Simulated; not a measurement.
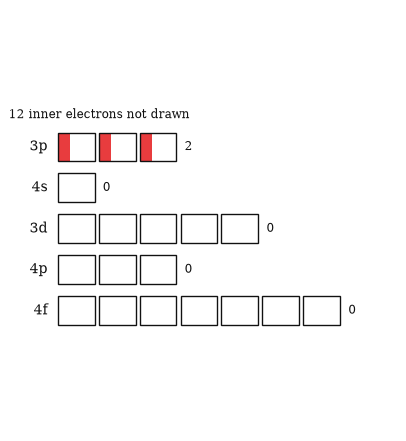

Fig. 1: The outer shells as the input fills them: a box for each of the 2l + 1 orbitals, shaded by the share of the shell that is filled, with the electron count at the right.

# Cl³⁺: atomic calculation

System: the Cl³⁺ ion in the configuration [Ne] 3s2 3p2.
Method: scalar-relativistic Kohn-Sham, PBE, spin-unpolarised, spherical densities, point nucleus (the in-house radial solver).

### Input
```
Z 17
configuration [Ne] 3s2 3p2 4s0 3d0 4p0 4f0
relativity scalar-relativistic
functional pbe,pbe
spin unpolarised
nucleus point
c 137.035999084
```

Energies in input and log are in hartree, lengths in bohr.

Hardware: 1 CPU thread, shared host.

### Output
```
1s      1   2.0000        -102.81897757
2s      1   2.0000         -10.93703298
2p      1   6.0000          -8.69929350
3s      1   2.0000          -2.16371987
3p      1   2.0000          -1.65791533
4s      1   0.0000          -0.75214195
3d      1   0.0000          -0.95570538
4p      1   0.0000          -0.61126194
4f      1   0.0000          -0.33099712
Etot -458.58049140330036
Ekin 460.7415302888051
Encl -1071.5675382586533
Eh 179.0588756579484
Exc -26.8133590914006
err 3.0856606784270247e-09
it 14
```

### Orbitals

```csv
orbital,occupation,energy (eV),⟨r⟩ (bohr),outer maximum (bohr)
1s,2,−2797.8,0.09096,0.0595
2s,2,−297.612,0.4433,0.361
2p,6,−236.720,0.4055,0.301
3s,2,−58.878,1.396,1.23
3p,2,−45.114,1.518,1.31
3d,0,−26.006,1.825,1.46
4s,0,−20.467,3.272,3.08
```

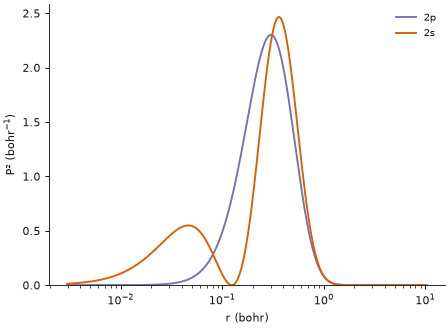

Fig. 2: The radial probability densities P² of 2s and 2p. 2p: outer maximum at 0.301 bohr, ⟨r⟩ = 0.406 bohr, 0 nodes, eigenvalue −236.7 eV; 2s: outer maximum at 0.361 bohr, ⟨r⟩ = 0.443 bohr, 1 node, eigenvalue −297.6 eV.

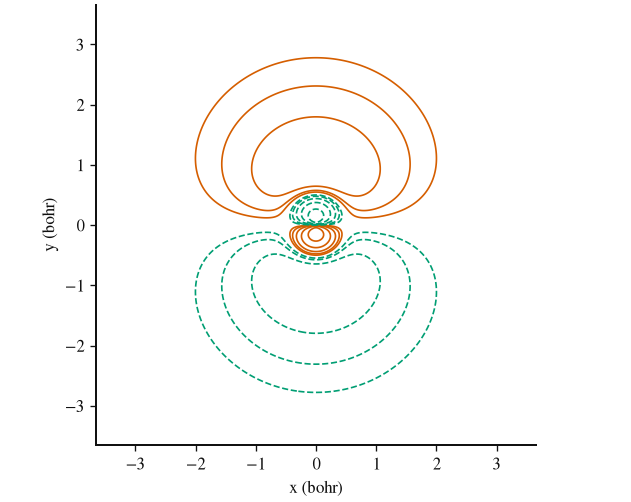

Fig. 3: The 3p(y) orbital. In the xy plane through the nucleus, contours of ψ are drawn, solid for positive and dashed for negative values, each about twice the one before. The radial function comes from the spherical calculation and is multiplied by a real spherical harmonic; the overall sign is chosen so that the largest lobe of P(r) is positive; at the scalar-relativistic level it is the large component. It has the nodal plane xz and 1 radial node, at r = 0.523 bohr. The outermost maximum of P² lies at 1.31 bohr, ⟨r⟩ = 1.52 bohr, 90 % of the charge lies within 2.29 bohr, and the eigenvalue is −45.1 eV, with 2 electrons in the shell.

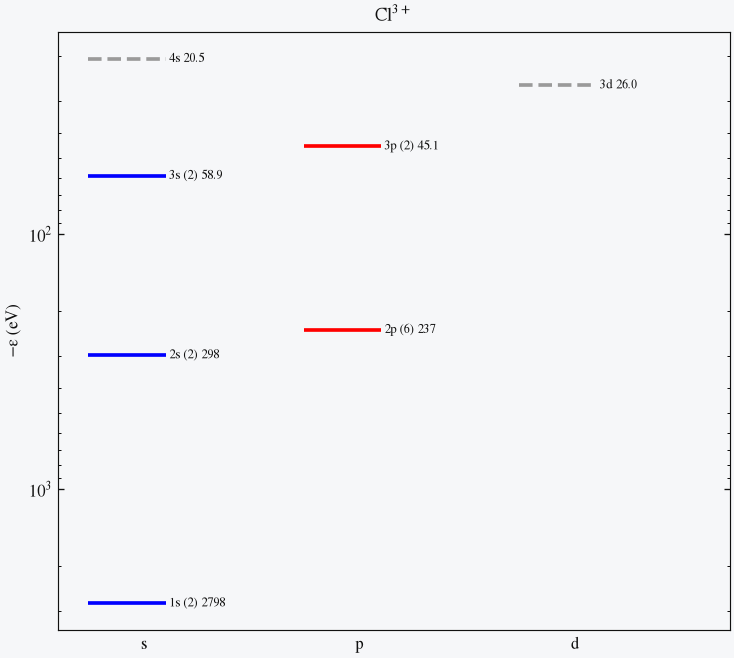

Fig. 4: The occupied levels and a few empty ones, on a logarithmic scale of binding energy, are drawn (occupations in brackets, empty levels dashed). The highest occupied level is 3p at −45.1 eV. The highest 3 occupied levels, from the top down, are 3p (−45.1 eV), 3s (−58.9 eV), 2p (−236.7 eV). The lowest empty level drawn is 3d at −26.0 eV. The semi-empirical ionisation energy (NIST) is 53.2 eV; minus the highest level, 45.1 eV, lies 15 % below it, as is usual for a semilocal functional, whose potential decays too fast.

### Results in brief

- outcome: converged
- total energy: −458.580491 hartree
- kinetic energy: 460.741530 hartree
- electron–nucleus energy: −1071.5675 hartree
- Hartree energy: 179.058876 hartree
- exchange–correlation energy: −26.813359 hartree
- radius at density 0.001 e/bohr³: 3.05 bohr
- SCF iterations: 14

Time and hardware: the run behind this needed 0.08 s of wall time on one thread (processor not recorded).
